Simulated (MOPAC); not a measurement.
**PM6-DH+ run of C2H4N2O2 (SMILES NC(=O)C(N)=O)**

What is the adiabatic ionisation energy of C2H4N2O2 at PM6-DH+? 

The results are computed with MOPAC 23.2.5.

6 further runs of the same task are left out: 1 that didn't finish, 5 set aside as unsound or not needed.

**Measured values to compare with.**

From CRC Handbook of Chemistry and Physics, for the gas at 298.15 K: heat of formation -92.5 kcal/mol.

How close the calculation comes is told below.

## Step 1: The system as given

C2H4N2O2 has 10 atoms, charge 0, and is taken as a singlet. SMILES: `NC(=O)C(N)=O`. All atoms were displaced at random from a relaxed shape. The run starts from this shape.

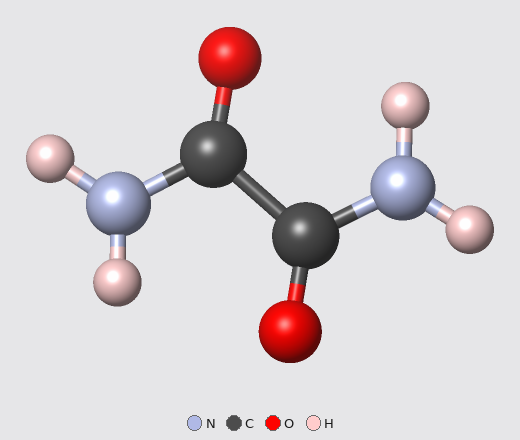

Viewed from a chosen angle; nitrogen light blue, carbon dark grey, oxygen red, hydrogen pink.

## Step 2: A geometry optimisation at PM6-DH+

File c2h4n2o2.mop:

```
PRECISE DISP GNORM=0.02 MULLIK CYCLES=300 PM6-DH+ THREADS=1 AUX(PRECISION=6)
oxamide

N     -0.170025 1    -1.747615 1    -0.185035 1
C      0.487807 1    -0.593066 1    -0.093180 1
O      1.689533 1    -0.424084 1    -0.148462 1
C     -0.492795 1     0.573392 1     0.104370 1
N      0.141514 1     1.753979 1     0.203924 1
O     -1.693333 1     0.417044 1     0.158931 1
H      0.365945 1    -2.601720 1    -0.342178 1
H     -1.149456 1    -1.728765 1    -0.147793 1
H     -0.354791 1     2.594667 1     0.329984 1
H      1.163743 1     1.755190 1     0.143951 1
```

The run is started by

```
$ mopac c2h4n2o2.mop
```

c2h4n2o2.out:

```text
MOPAC v23.2.5
PM6-DH+ CALCULATION RESULTS
[...]
 *  GNORM      - EXIT WHEN GRADIENT NORM DROPS BELOW 0.020
[...]
           Empirical Formula: C2 H4 N2 O2  =    10 atoms
      MOLECULAR POINT GROUP   :   C2h
[...]
 CYCLE:     1 TIME:   0.000 TIME LEFT:  2.00D  GRAD.:    88.070 HEAT: -78.22427
[...]
 CYCLE:    26 TIME:   0.008 TIME LEFT:  2.00D  GRAD.:     0.019 HEAT: -83.04931
[...]
     SCF FIELD WAS ACHIEVED
[...]
                              SUM =        -83.04931 KCAL/MOL = FINAL HEAT OF FORMATION
          TOTAL ENERGY            =      -1241.94800 EV
          ELECTRONIC ENERGY       =      -4168.27431 EV
          CORE-CORE REPULSION     =       2926.32631 EV
          COSMO AREA              =        113.54 SQUARE ANGSTROMS
          COSMO VOLUME            =         97.88 CUBIC ANGSTROMS
          GRADIENT NORM           =          0.01902          =       0.00602 PER ATOM
          IONIZATION POTENTIAL    =         10.447794 EV
          HOMO LUMO ENERGIES (EV) =        -10.448 -0.366
          NO. OF FILLED LEVELS    =         17
          MOLECULAR WEIGHT        =         88.0658         POINT GROUP:  C2h
[...]
                             CARTESIAN COORDINATES
   1    N       -0.153112588    -1.816535814    -0.205001596
   2    C        0.479995183    -0.600999948    -0.094730732
   3    O        1.689314875    -0.462776521    -0.149028192
   4    C       -0.488408710     0.596761913     0.106718126
   5    N        0.144077959     1.813294997     0.209253231
   6    O       -1.697409837     0.457831432     0.166206056
   7    H        0.378417056    -2.663217046    -0.337370285
   8    H       -1.160869142    -1.897315240    -0.153883397
   9    H       -0.387541268     2.659730871     0.342900187
  10    H        1.151766495     1.894346022     0.157401247
           Empirical Formula: C2 H4 N2 O2  =    10 atoms
[...]
              NET ATOMIC CHARGES AND DIPOLE CONTRIBUTIONS
  ATOM NO.   TYPE          CHARGE      No. of ELECS.   s-Pop       p-Pop
    1          N          -0.521451        5.5215     1.46689     4.05456
    2          C           0.466698        3.5333     1.09905     2.43425
    3          O          -0.515394        6.5154     1.85556     4.65983
    4          C           0.466682        3.5333     1.09906     2.43426
    5          N          -0.521441        5.5214     1.46689     4.05455
    6          O          -0.515419        6.5154     1.85556     4.65986
    7          H           0.279743        0.7203     0.72026
    8          H           0.290422        0.7096     0.70958
    9          H           0.279744        0.7203     0.72026
   10          H           0.290415        0.7096     0.70958
 DIPOLE           X         Y         Z       TOTAL
 POINT-CHG.    -0.001     0.002    -0.014     0.014
 HYBRID         0.000    -0.001     0.005     0.005
 SUM           -0.001     0.001    -0.009     0.010
[...]
 * JOB ENDED NORMALLY *
[...]
```

Wall time 0.1 s (1 thread of Arm Neoverse N1, shared host).

Steps, from the record of the run:

```csv
step,energy from the first frame kept (eV),largest force (eV/Å)
0,0.0000,2.2607
2,-0.1409,1.0190
4,-0.1781,0.8722
6,-0.1967,0.4938
8,-0.2004,0.4285
10,-0.2055,0.1159
12,-0.2085,0.2110
14,-0.2092,0.0219
16,-0.2092,0.0046
18,-0.2092,0.0018
20,-0.2092,0.0060
22,-0.2092,0.0020
24,-0.2092,0.0006
25,-0.2092,0.0004
```

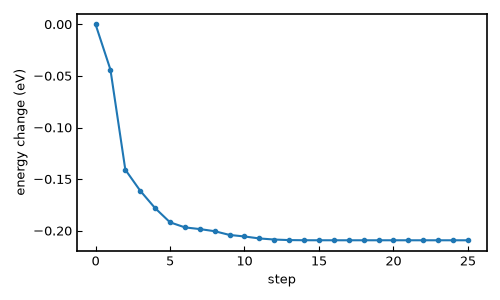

Energy along the run.

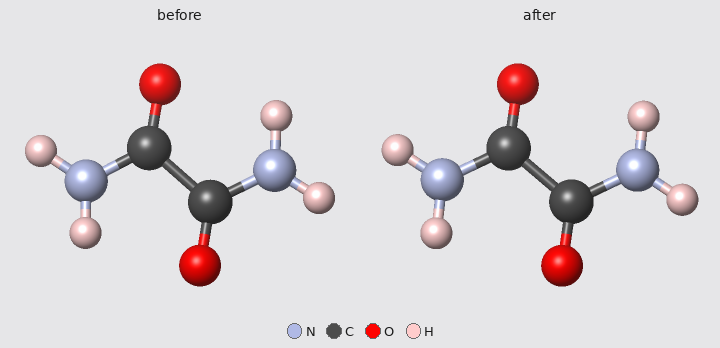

Before and after, at one scale.

After the run. Bond lengths: N1–C2 1.375 Å, C2–O3 1.218 Å, C2–C4 1.553 Å, C4–N5 1.375 Å, C4–O6 1.218 Å, N1–H7 1.008 Å, N1–H8 1.012 Å, N5–H9 1.008 Å, N5–H10 1.012 Å. Some angles: N1–C2–O3 123.6°, N1–C2–C4 113.9°, O3–C2–C4 122.5°, C2–C4–N5 113.9°, C2–C4–O6 122.5°, N5–C4–O6 123.6°, C2–N1–H7 120.7°, C2–N1–H8 121.7°, C4–N5–H9 120.7°, C4–N5–H10 121.7°.

## Step 3: The doublet cation: a geometry optimisation at PM6-DH+

File c2h4n2o2.mop:

```
PM6-DH+ UHF CHARGE=1 DOUBLET CYCLES=300 GNORM=0.05 DISP AUX(PRECISION=6) THREADS=1
optimise of C2H4N2O2

N     -0.153113 +1    -1.816536 +1    -0.205002 +1
C      0.479995 +1    -0.601000 +1    -0.094731 +1
O      1.689315 +1    -0.462777 +1    -0.149028 +1
C     -0.488409 +1     0.596762 +1     0.106718 +1
N      0.144078 +1     1.813295 +1     0.209253 +1
O     -1.697410 +1     0.457831 +1     0.166206 +1
H      0.378417 +1    -2.663217 +1    -0.337370 +1
H     -1.160869 +1    -1.897315 +1    -0.153883 +1
H     -0.387541 +1     2.659731 +1     0.342900 +1
H      1.151766 +1     1.894346 +1     0.157401 +1
```

The run is started by

```
$ mopac c2h4n2o2.mop
```

c2h4n2o2.out:

```text
MOPAC v23.2.5
PM6-DH+ CALCULATION RESULTS
[...]
 *  GNORM      - EXIT WHEN GRADIENT NORM DROPS BELOW 0.050
[...]
           Empirical Formula: C2 H4 N2 O2  =    10 atoms
      MOLECULAR POINT GROUP   :   C2h
[...]
 CYCLE:     1 TIME:   0.016 TIME LEFT:  2.00D  GRAD.:   119.527 HEAT:  153.2958
[...]
 CYCLE:    32 TIME:   0.000 TIME LEFT:  2.00D  GRAD.:     0.042 HEAT:  144.8103
[...]
     SCF FIELD WAS ACHIEVED
[...]
                              SUM =        144.81034 KCAL/MOL = FINAL HEAT OF FORMATION
          TOTAL ENERGY            =      -1232.06678 EV
          ELECTRONIC ENERGY       =      -4128.21552 EV
          CORE-CORE REPULSION     =       2896.14873 EV
          COSMO AREA              =        114.96 SQUARE ANGSTROMS
          COSMO VOLUME            =         99.14 CUBIC ANGSTROMS
          GRADIENT NORM           =          0.04183          =       0.01323 PER ATOM
          IONIZATION POTENTIAL    =         15.775165 EV
          ALPHA SOMO LUMO (EV)    =        -15.775 -6.312
          BETA  SOMO LUMO (EV)    =        -15.797 -8.564
          NO. OF ALPHA ELECTRONS  =         17
          NO. OF BETA  ELECTRONS  =         16
          MOLECULAR WEIGHT        =         88.0658         POINT GROUP:  Cs
[...]
                             CARTESIAN COORDINATES
   1    N       -0.205220384    -1.833834965    -0.193151686
   2    C        0.555095600    -0.515816612    -0.092892245
   3    O        1.731579142    -0.591095878    -0.181617725
   4    C       -0.476201634     0.663651033     0.110598299
   5    N        0.101219564     1.882793677     0.231548959
   6    O       -1.645216237     0.358208249     0.137044306
   7    H        0.279869136    -2.721997516    -0.325106138
   8    H       -1.231519278    -1.856876957    -0.128727199
   9    H       -0.492782101     2.708303662     0.366232054
  10    H        1.102489196     2.052725807     0.195645379
           Empirical Formula: C2 H4 N2 O2  =    10 atoms
[...]
              NET ATOMIC CHARGES AND DIPOLE CONTRIBUTIONS
  ATOM NO.   TYPE          CHARGE      No. of ELECS.   s-Pop       p-Pop
    1          N          -0.035719        5.0357     1.53339     3.50233
    2          C           0.323100        3.6769     1.22342     2.45347
    3          O          -0.162324        6.1623     1.85264     4.30968
    4          C           0.498144        3.5019     1.06577     2.43609
    5          N          -0.442716        5.4427     1.45573     3.98699
    6          O          -0.410108        6.4101     1.85569     4.55441
    7          H           0.292735        0.7073     0.70726
    8          H           0.310425        0.6896     0.68957
    9          H           0.321445        0.6786     0.67856
   10          H           0.305016        0.6950     0.69498
 DIPOLE           X         Y         Z       TOTAL
 POINT-CHG.     0.816    -2.495    -0.272     2.639
 HYBRID         0.260    -0.615    -0.090     0.674
 SUM            1.075    -3.109    -0.362     3.310
[...]
 * JOB ENDED NORMALLY *
[...]
```

It took 0.16 s on 1 thread of Arm Neoverse N1, shared host.

The path in brief:

```csv
step,energy from the first frame kept (eV),largest force (eV/Å)
0,0.0000,3.5057
2,-0.2799,1.6447
4,-0.3273,1.0478
6,-0.3387,0.4944
8,-0.3490,0.1971
10,-0.3533,0.1634
12,-0.3594,0.1482
14,-0.3641,0.0993
16,-0.3657,0.0752
18,-0.3672,0.0660
20,-0.3679,0.0178
22,-0.3679,0.0068
24,-0.3680,0.0031
26,-0.3680,0.0017
28,-0.3680,0.0026
30,-0.3680,0.0013
31,-0.3680,0.0008
```

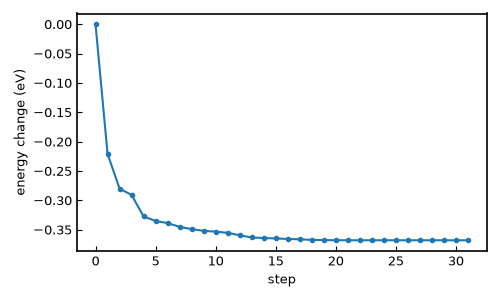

Energy along the run.

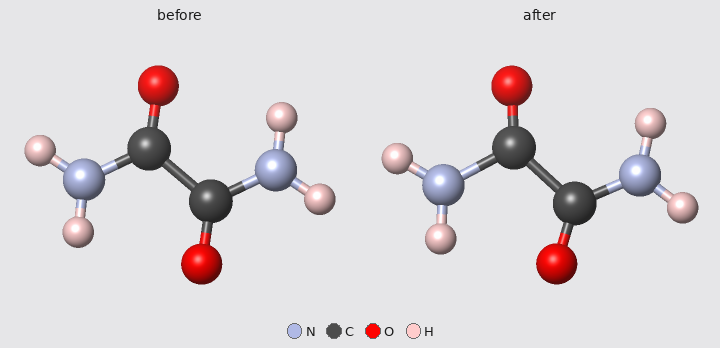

Before and after, at one scale.

After the run. Bond lengths: N1–C2 1.525 Å, C2–O3 1.182 Å, C2–C4 1.580 Å, C4–N5 1.354 Å, C4–O6 1.209 Å, N1–H7 1.021 Å, N1–H8 1.029 Å, N5–H9 1.026 Å, N5–H10 1.016 Å. Some angles: N1–C2–O3 115.9°, N1–C2–C4 109.2°, O3–C2–C4 135.0°, C2–C4–N5 113.9°, C2–C4–O6 116.5°, N5–C4–O6 129.6°, C2–N1–H7 121.6°, C2–N1–H8 120.8°, C4–N5–H9 119.3°, C4–N5–H10 124.6°.

## Step 4: What came out

At PM6-DH+:

| quantity | value |
| --- | --- |
| run 1, PM6-DH+: total energy at the end | -45.64075 Eh |
| run 1, PM6-DH+: dipole moment | 0.01 D |
| run 1, PM6-DH+: HOMO energy | -10.45 eV |
| run 1, PM6-DH+: LUMO energy | -0.37 eV |
| run 1, PM6-DH+: HOMO–LUMO gap | 10.08 eV |
| run 1, PM6-DH+: dispersion energy | -2.22 kJ/mol |
| run 1, PM6-DH+: heat of formation | -83.0 kcal/mol |
| doublet cation: total energy at the end | -45.27762 Eh |
| doublet cation: HOMO energy (over α and β) | -15.78 eV |
| doublet cation: LUMO energy (over α and β) | -8.56 eV |
| doublet cation: dispersion energy | -2.27 kJ/mol |
| doublet cation: heat of formation | 144.8 kcal/mol |
| doublet cation: ⟨S²⟩ | 0.780 |
| adiabatic ionisation energy (to the doublet cation, no zero-point term) | 9.881 eV |

The adiabatic ionisation energy (to the doublet cation, no zero-point term) is 9.88 eV (953 kJ/mol). The optimisation (run 1, PM6-DH+) took 25 steps and changed the energy by -0.209 eV. Mulliken charges (run 1, PM6-DH+) run from -0.70 on N1 to +0.53 on C2. The measured heat of formation at 298 K is -92.5 kcal/mol (CRC Handbook of Chemistry and Physics); the method is off by +9.5 kcal/mol. The optimisation (doublet cation) took 31 steps and changed the energy by -0.368 eV.
